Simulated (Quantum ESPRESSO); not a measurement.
## CaO (Lime): heat capacity C_V against temperature, fitted and tested on a withheld row

System: CaO (Lime), 1 Ca and 1 O in the cell, space group Fm-3m. Cell as run: a = 3.413, b = 3.413, c = 3.413 Å, angles 60.0, 60.0, 60.0°, 2 atoms. From the study “CaO (Lime): from the cell to the phonon bands”.

Method: DFT PBE, scalar-relativistic, plane waves, PseudoDojo norm-conserving pseudopotentials (Quantum ESPRESSO 7.5). Settings shared by all rows: cutoff 92 Ry, 8×8×8 k-mesh, fixed occupations, 4×4×4 q-mesh, acoustic sum rule “simple”, DOS mesh 16×16×16. These are harmonic frequencies at zero temperature: anharmonic shifts and linewidths and thermal expansion are left out.

Harmonic thermodynamic functions per atom, summed over the density of states scaled to three modes an atom; melting is ignored.

Computed values, one withheld:

| temperature (K) | heat capacity C_V (J/mol-atom/K) |
| --- | --- |
| 0 | 0.00 |
| 50 | 1.75 |
| 100 | 8.73 |
| 200 | 17.93 |
| 300 | 21.34 |
| 400 | ? |
| 500 | 23.54 |
| 600 | 23.95 |
| 700 | 24.21 |
| 800 | 24.38 |
| 900 | 24.49 |
| 1000 | 24.58 |

**Question.** Fit the rows given and predict the heat capacity C_V at temperature = 400 K.

**Law.** At high temperature the harmonic heat capacity approaches 3R as C_V = 3R (1 − Θ²/20T² + b/T⁴), a parabola in 1/T², with Θ the second-moment Debye temperature. Only rows above 0.85 × 3R are used. In symbols, C_V = c0 + c1 w + c2 w², w = 10⁴/T², with heat capacity C_V in J/mol-atom/K.

**Fit.** Least squares on 7 rows gives c0 = 24.9389, c1 = -36.5013 and c2 = 37.009.

| temperature (K) | w | computed | fit | computed − fit |
| --- | --- | --- | --- | --- |
| 300 | 0.11111 | 21.34 | 21.340 | 0.000 |
| 500 | 0.04 | 23.54 | 23.538 | 0.002 |
| 600 | 0.027778 | 23.95 | 23.954 | -0.004 |
| 700 | 0.020408 | 24.21 | 24.209 | 0.001 |
| 800 | 0.015625 | 24.38 | 24.378 | 0.002 |
| 900 | 0.012346 | 24.49 | 24.494 | -0.004 |
| 1000 | 0.01 | 24.58 | 24.578 | 0.002 |

The intercept, 24.94, stands against 3R = 24.94 J/(mol K). From the linear term, Θ = √(−20 × 10⁴ c1 / c0) = 541 K.

**Prediction.** At temperature = 400 K, w = 0.0625, so the law predicts 22.802 J/mol-atom/K. The computed value is 22.80 J/mol-atom/K, within one unit of its last digit of the prediction. The row lies between fitted rows, so this is an interpolation. The miss is of the size of the rounding of the printed values.

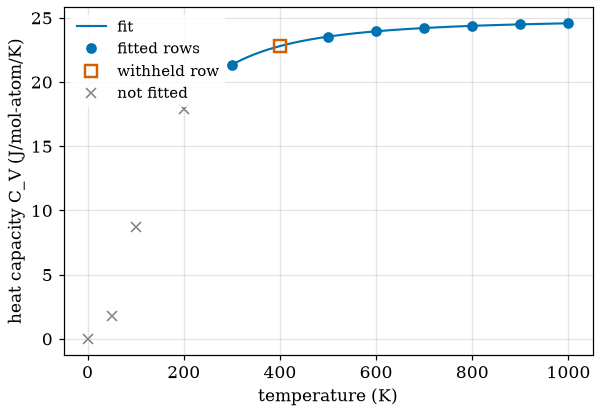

The rows, the fitted law and the withheld row.

Wall times in the study that this comes from, which may hold more runs than are used here (PBE, CaO, 2 atoms, k-mesh 8×8×8, cutoff 92 Ry), on shared hosts:

| program | run | q-mesh | hardware | wall time |
| --- | --- | --- | --- | --- |
| Quantum ESPRESSO's pw.x | SCF | – | 4 MPI ranks of Arm Neoverse V2 | 6.3 s |
| Quantum ESPRESSO's ph.x | phonons by linear response | 4×4×4 | 4 MPI ranks of Arm Neoverse V2 | 29 min |
| Quantum ESPRESSO's matdyn.x | phonon density of states | 4×4×4 | 1 thread of Arm Neoverse V2 | 4.4 s |

Each time is that of one step. Some steps read the files of earlier runs, which need not all be listed here.

[Hosts, paths, dates, database ids (printed as entryN), source tags and the programs' standing remarks are cut or masked in the printed files.]
